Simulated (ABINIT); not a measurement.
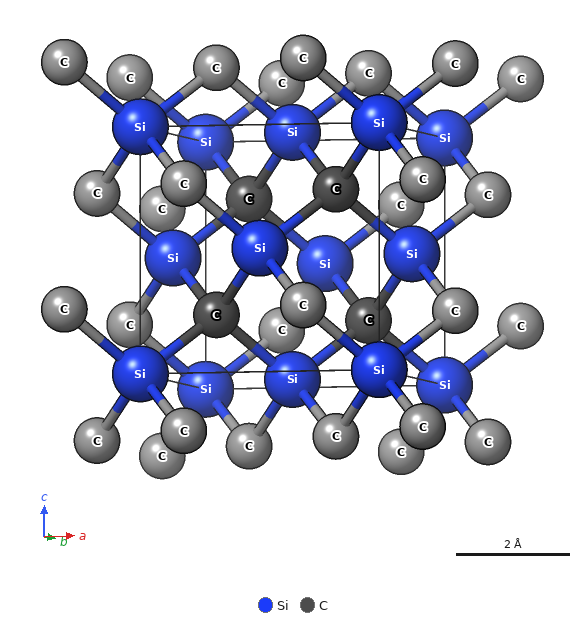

**Figure 1.** The structure as given in the input (ball-and-stick view of the cell 4 times as large as that of the calculation, set on its symmetry axes, seen at an oblique angle; neighbours outside the cell are drawn fainter).

G0W0 calculation of SiC (part 1 of 3)

System: SiC (F-43m, 2 atoms in the cell).
Method: Kohn-Sham DFT of a periodic cell, AM05, PseudoDojo NC SR PBEsol v0.4.1 standard, G0W0, no spin polarisation (ABINIT 10.8.3).

The structure derives from an entry of the Crystallography Open Database. The geometry was changed: volume scaled by 1.04.

**The program's output**
```
.Version 10.8.3 of ABINIT
 DATASET    1 : space group F-4 3 m (#216); Bravais cF (face-center cubic)
================================================================================
 Values of the parameters that define the memory need for DATASET  1.
     intxc =       0    ionmov =       0      iscf =       7    lmnmax =       6
     lnmax =       6     mgfft =      36  mpssoang =       3    mqgrid =    3001
     natom =       2  nloc_mem =       1    nspden =       1   nspinor =       1
    nsppol =       1      nsym =      24    n1xccc =    2501    ntypat =       2
    occopt =       1   xclevel =       2
       mpw =        1588          nfft =       46656          nkpt =          16
================================================================================
================================================================================

 DATASET    2 : space group F-4 3 m (#216); Bravais cF (face-center cubic)
================================================================================
 Values of the parameters that define the memory need for DATASET  2.
     intxc =       0    ionmov =       0      iscf =      -2    lmnmax =       6
     lnmax =       6     mgfft =      36  mpssoang =       3    mqgrid =    3001
     natom =       2  nloc_mem =       1    nspden =       1   nspinor =       1
    nsppol =       1      nsym =      24    n1xccc =    2501    ntypat =       2
    occopt =       1   xclevel =       2
       mpw =        1588          nfft =       46656          nkpt =          16
================================================================================
================================================================================

 DATASET    3 : space group F-4 3 m (#216); Bravais cF (face-center cubic)
================================================================================
 Values of the parameters that define the memory need for DATASET  3.
     intxc =       0    ionmov =       0      iscf =       7    lmnmax =       6
     lnmax =       6     mgfft =      27  mpssoang =       3    mqgrid =    3001
     natom =       2  nloc_mem =       1    nspden =       1   nspinor =       1
    nsppol =       1      nsym =      24    n1xccc =    2501    ntypat =       2
    occopt =       1   xclevel =       2
       mpw =         725          nfft =       19683          nkpt =          16
================================================================================
================================================================================

 DATASET    4 : space group F-4 3 m (#216); Bravais cF (face-center cubic)
================================================================================
 Values of the parameters that define the memory need for DATASET  4.
     intxc =       0    ionmov =       0      iscf =       7    lmnmax =       6
     lnmax =       6     mgfft =      36  mpssoang =       3    mqgrid =    3001
     natom =       2  nloc_mem =       1    nspden =       1   nspinor =       1
    nsppol =       1      nsym =      24    n1xccc =    2501    ntypat =       2
    occopt =       1   xclevel =       2
       mpw =        1588          nfft =       46656          nkpt =          16
================================================================================
================================================================================

--------------------------------------------------------------------------------
------------- Echo of variables that govern the present computation ------------
--------------------------------------------------------------------------------
 -outvars: echo values of preprocessed input variables --------
            acell      1.0000000000E+00  1.0000000000E+00  1.0000000000E+00 Bohr
              amu      2.80855000E+01  1.20110000E+01
          chkprim           0
      chksymtnons           0
           diemac      6.00000000E+00
             ecut1     3.70000000E+01 Hartree
             ecut2     3.70000000E+01 Hartree
             ecut3     2.20000000E+01 Hartree
             ecut4     3.70000000E+01 Hartree
          ecuteps1     0.00000000E+00 Hartree
          ecuteps2     0.00000000E+00 Hartree
          ecuteps3     2.50000000E+00 Hartree
          ecuteps4     2.50000000E+00 Hartree
         ecutsigx1     0.00000000E+00 Hartree
         ecutsigx2     0.00000000E+00 Hartree
         ecutsigx3     0.00000000E+00 Hartree
         ecutsigx4     3.70000000E+01 Hartree
          ecutwfn1     0.00000000E+00 Hartree
          ecutwfn2     0.00000000E+00 Hartree
          ecutwfn3     2.20000000E+01 Hartree
          ecutwfn4     3.70000000E+01 Hartree
           getden1          0
           getden2          1
           getden3          0
           getden4          1
           getscr1          0
           getscr2          0
           getscr3          0
           getscr4          3
           getwfk1          0
           getwfk2          0
           getwfk3          2
           getwfk4          2
             iscf1          7
             iscf2         -2
             iscf3          7
             iscf4          7
              ixc     -120135
           jdtset        1    2    3    4
         kptrlatt        6    0    0      0    6    0      0    0    6
          kptrlen      3.53997443E+01
            natom           2
            nband1          4
            nband2         26
            nband3         22
            nband4         22
           nbdbuf1          0
           nbdbuf2          4
           nbdbuf3          0
           nbdbuf4          0
           ndtset           4
          nfreqim1         -1
          nfreqim2         -1
          nfreqim3          0
          nfreqim4         -1
            ngfft1         36      36      36
            ngfft2         36      36      36
            ngfft3         27      27      27
            ngfft4         36      36      36
             nkpt          16
           npweps1          0
           npweps2          0
           npweps3         27
           npweps4         27
          npwsigx1          0
          npwsigx2          0
          npwsigx3          0
          npwsigx4       1471
            nstep1         80
            nstep2        120
            nstep3         80
            nstep4         80
             nsym          24
           ntypat           2
        optdriver1          0
        optdriver2          0
        optdriver3          3
        optdriver4          4
          ppmodel1          1
          ppmodel2          1
          ppmodel3          2
          ppmodel4          2
           prtden1          1
           prtden2          0
           prtden3          1
           prtden4          1
        prtebands           0
           prteig           0
            prtwf1          0
            prtwf2          1
            prtwf3          1
            prtwf4          1
            rprim      0.0000000000E+00  4.1718998767E+00  4.1718998767E+00
                       4.1718998767E+00  0.0000000000E+00  4.1718998767E+00
                       4.1718998767E+00  4.1718998767E+00  0.0000000000E+00
          spgroup         216
           tolsym      1.00000000E-06
           tolvrs1     1.00000000E-12
           tolvrs2     0.00000000E+00
           tolvrs3     0.00000000E+00
           tolvrs4     0.00000000E+00
           tolwfr1     0.00000000E+00
           tolwfr2     1.00000000E-12
           tolwfr3     0.00000000E+00
           tolwfr4     0.00000000E+00
            typat      1  2
           xangst      0.0000000000E+00  0.0000000000E+00  0.0000000000E+00
                       3.3115115091E+00  3.3115115091E+00  3.3115115091E+00
            xcart      0.0000000000E+00  0.0000000000E+00  0.0000000000E+00
                       6.2578498151E+00  6.2578498151E+00  6.2578498151E+00
             xred      0.0000000000E+00  0.0000000000E+00  0.0000000000E+00
                       7.5000000000E-01  7.5000000000E-01  7.5000000000E-01
            znucl       14.00000    6.00000

================================================================================

 chkinp: Checking input parameters for consistency, jdtset=   1.

 chkinp: Checking input parameters for consistency, jdtset=   2.

 chkinp: Checking input parameters for consistency, jdtset=   3.

 chkinp: Checking input parameters for consistency, jdtset=   4.

================================================================================
== DATASET  1 ==================================================================

--- !DatasetInfo
iteration_state: {dtset: 1, }
dimensions: {natom: 2, nkpt: 16, mband: 4, nsppol: 1, nspinor: 1, nspden: 1, mpw: 1588, }
cutoff_energies: {ecut:  37.0, pawecutdg:  -1.0, }
electrons: {nelect:   8.00000000E+00, charge:   0.00000000E+00, occopt:   1.00000000E+00, tsmear:   1.00000000E-02, }
meta: {optdriver: 0, ionmov: 0, optcell: 0, iscf: 7, paral_kgb: 0, }
...

 Real(R)+Recip(G) space primitive vectors, cartesian coordinates (Bohr,Bohr^-1):
 R(1)=  0.0000000  4.1718999  4.1718999  G(1)= -0.1198495  0.1198495  0.1198495
 R(2)=  4.1718999  0.0000000  4.1718999  G(2)=  0.1198495 -0.1198495  0.1198495
 R(3)=  4.1718999  4.1718999  0.0000000  G(3)=  0.1198495  0.1198495 -0.1198495
 Unit cell volume ucvol=  1.4522174E+02 bohr^3
 Angles (23,13,12)=  6.00000000E+01  6.00000000E+01  6.00000000E+01 degrees

 getcut: wavevector=  0.0000  0.0000  0.0000  ngfft=  36  36  36
         ecut(hartree)=     37.000   => boxcut(ratio)=   2.22837

 getcut : COMMENT -
  Note that boxcut > 2.2 ; recall that boxcut=Gcut(box)/Gcut(sphere) = 2
  is sufficient for exact treatment of convolution.
  Such a large boxcut is a waste : you could raise ecut
  e.g. ecut=   45.932175 Hartrees makes boxcut=2

--- Pseudopotential description ------------------------------------------------
- pspini: atom type   1  psp file is ./Si.upf
  14.00000   4.00000  180301                  znucl, zion, pspdat
12 -116133 2 -1 1510                          pspcod,pspxc,lmax,lloc,mmax
     nproj     2     2     2

- pspini: atom type   2  psp file is ./C.upf
   6.00000   4.00000  180301                  znucl, zion, pspdat
12 -116133 1 -1 1248                          pspcod,pspxc,lmax,lloc,mmax
     nproj     2     2     0

   9.77102321E+01                                ecore*ucvol(ha*bohr**3)
--------------------------------------------------------------------------------

================================================================================

--- !BeginCycle
iteration_state: {dtset: 1, }
solver: {iscf: 7, nstep: 80, nline: 4, wfoptalg: 0, }
tolerances: {tolvrs: 1.00E-12, }
...

     iter   Etot(hartree)      deltaE(h)  residm     vres2
 ETOT  1  -10.147225541043    -1.015E+01 1.398E-01 3.962E+02
 ETOT  2  -10.199929055659    -5.270E-02 1.308E-04 1.949E+02
 ETOT  3  -10.235840663956    -3.591E-02 5.795E-04 8.180E-01
 ETOT  4  -10.235958277300    -1.176E-04 1.285E-06 1.459E-02
 ETOT  5  -10.235959709100    -1.432E-06 1.958E-08 4.590E-04
 ETOT  6  -10.235959770626    -6.153E-08 9.589E-10 6.133E-06
 ETOT  7  -10.235959771581    -9.553E-10 1.281E-11 1.309E-08
 ETOT  8  -10.235959771583    -1.764E-12 9.018E-14 3.503E-10
 ETOT  9  -10.235959771583    -4.263E-14 5.457E-16 1.241E-12
 ETOT 10  -10.235959771583     1.776E-15 6.669E-18 3.292E-14

 At SCF step   10       vres2   =  3.29E-14 < tolvrs=  1.00E-12 =>converged.

 Cartesian components of stress tensor (hartree/bohr^3)
  sigma(1 1)=  3.00434612E-04  sigma(3 2)=  0.00000000E+00
  sigma(2 2)=  3.00434612E-04  sigma(3 1)=  0.00000000E+00
  sigma(3 3)=  3.00434612E-04  sigma(2 1)=  0.00000000E+00

--- !ResultsGS
iteration_state: {dtset: 1, }
comment   : Summary of ground state results
lattice_vectors:
- [  0.0000000,   4.1718999,   4.1718999, ]
- [  4.1718999,   0.0000000,   4.1718999, ]
- [  4.1718999,   4.1718999,   0.0000000, ]
lattice_lengths: [   5.89996,    5.89996,    5.89996, ]
lattice_angles: [ 60.000,  60.000,  60.000, ] # degrees, (23, 13, 12)
lattice_volume:   1.4522174E+02
convergence: {deltae:  1.776E-15, res2:  3.292E-14, residm:  6.669E-18, diffor: null, }
etotal    :  -1.02359598E+01
entropy   :   0.00000000E+00
fermie    :   2.46166307E-01
cartesian_stress_tensor: # hartree/bohr^3
- [  3.00434612E-04,   0.00000000E+00,   0.00000000E+00, ]
- [  0.00000000E+00,   3.00434612E-04,   0.00000000E+00, ]
- [  0.00000000E+00,   0.00000000E+00,   3.00434612E-04, ]
pressure_GPa:  -8.8391E+00
xred      :
- [  0.0000E+00,   0.0000E+00,   0.0000E+00, Si]
- [  7.5000E-01,   7.5000E-01,   7.5000E-01,  C]
cartesian_forces: # hartree/bohr
- [ -1.26059418E-31,  -1.26059418E-31,   3.78178254E-31, ]
- [  1.26059418E-31,   1.26059418E-31,  -3.78178254E-31, ]
force_length_stats: {min:   4.18091791E-31, max:   4.18091791E-31, mean:   4.18091791E-31, }
...

 Integrated electronic density in atomic spheres:
 ------------------------------------------------
 Atom  Sphere_radius  Integrated_density
    1        2.00000          1.89025834
    2        2.00000          4.14967074
================================================================================

 ----iterations are completed or convergence reached----

 Mean square residual over all n,k,spin=   13.310E-19; max=  66.687E-19
 reduced coordinates (array xred) for    2 atoms
       0.000000000000      0.000000000000      0.000000000000
       0.750000000000      0.750000000000      0.750000000000
 rms dE/dt=  1.4875E-30; max dE/dt=  2.1036E-30; dE/dt below (all hartree)
    1      -0.000000000000     -0.000000000000      0.000000000000
    2       0.000000000000      0.000000000000      0.000000000000

 cartesian coordinates (angstrom) at end:
    1      0.00000000000000     0.00000000000000     0.00000000000000
    2      3.31151150913145     3.31151150913145     3.31151150913145

 cartesian forces (hartree/bohr) at end:
    1     -0.00000000000000    -0.00000000000000     0.00000000000000
    2      0.00000000000000     0.00000000000000    -0.00000000000000
 frms,max,avg= 2.4138541E-31 3.7817825E-31   0.000E+00  0.000E+00  0.000E+00 h/b

 cartesian forces (eV/Angstrom) at end:
    1     -0.00000000000000    -0.00000000000000     0.00000000000000
    2      0.00000000000000     0.00000000000000    -0.00000000000000
 frms,max,avg= 1.2412537E-29 1.9446708E-29   0.000E+00  0.000E+00  0.000E+00 e/A
 length scales=  1.000000000000  1.000000000000  1.000000000000 bohr
              =  0.529177210544  0.529177210544  0.529177210544 angstroms
 Fermi (or HOMO) energy (hartree) =   0.24617   Average Vxc (hartree)=  -0.41285
 Eigenvalues (hartree) for nkpt=  16  k points:
 kpt#   1, nband=  4, wtk=  0.00463, kpt=  0.0000  0.0000  0.0000 (reduced coord)
  -0.31028    0.24617    0.24617    0.24617
 prteigrs : prtvol=0 or 1, do not print more k-points.

--- !EnergyTerms
iteration_state     : {dtset: 1, }
comment             : Components of total free energy in Hartree
kinetic             :  5.77339422236023E+00
hartree             :  1.15884555689711E+00
xc                  : -3.70443942910166E+00
Ewald energy        : -1.03296784742645E+01
psp_core            :  6.72834757395087E-01
local_psp           : -4.11299874452641E+00
non_local_psp       :  3.06082339657442E-01
total_energy        : -1.02359597715827E+01
total_energy_eV     : -2.78534654942860E+02
band_energy         :  2.56618819370127E-01
...

 Cartesian components of stress tensor (hartree/bohr^3)
  sigma(1 1)=  3.00434612E-04  sigma(3 2)=  0.00000000E+00
  sigma(2 2)=  3.00434612E-04  sigma(3 1)=  0.00000000E+00
  sigma(3 3)=  3.00434612E-04  sigma(2 1)=  0.00000000E+00

-Cartesian components of stress tensor (GPa)         [Pressure= -8.8391E+00 GPa]
- sigma(1 1)=  8.83909145E+00  sigma(3 2)=  0.00000000E+00
- sigma(2 2)=  8.83909145E+00  sigma(3 1)=  0.00000000E+00
- sigma(3 3)=  8.83909145E+00  sigma(2 1)=  0.00000000E+00

================================================================================
== DATASET  2 ==================================================================

--- !DatasetInfo
iteration_state: {dtset: 2, }
dimensions: {natom: 2, nkpt: 16, mband: 26, nsppol: 1, nspinor: 1, nspden: 1, mpw: 1588, }
cutoff_energies: {ecut:  37.0, pawecutdg:  -1.0, }
electrons: {nelect:   8.00000000E+00, charge:   0.00000000E+00, occopt:   1.00000000E+00, tsmear:   1.00000000E-02, }
meta: {optdriver: 0, ionmov: 0, optcell: 0, iscf: -2, paral_kgb: 0, }
...

 mkfilename : getden/=0, take file _DEN from output of DATASET   1.

 Real(R)+Recip(G) space primitive vectors, cartesian coordinates (Bohr,Bohr^-1):
 R(1)=  0.0000000  4.1718999  4.1718999  G(1)= -0.1198495  0.1198495  0.1198495
 R(2)=  4.1718999  0.0000000  4.1718999  G(2)=  0.1198495 -0.1198495  0.1198495
 R(3)=  4.1718999  4.1718999  0.0000000  G(3)=  0.1198495  0.1198495 -0.1198495
 Unit cell volume ucvol=  1.4522174E+02 bohr^3
 Angles (23,13,12)=  6.00000000E+01  6.00000000E+01  6.00000000E+01 degrees

 getcut: wavevector=  0.0000  0.0000  0.0000  ngfft=  36  36  36
         ecut(hartree)=     37.000   => boxcut(ratio)=   2.22837
```

The ABINIT run behind this (2 atoms in its input) needed 28 s of wall time on one thread of Arm Neoverse V1. Launch command: `abinit run.abi > log 2>&1`. The host was shared, so the time is rough.
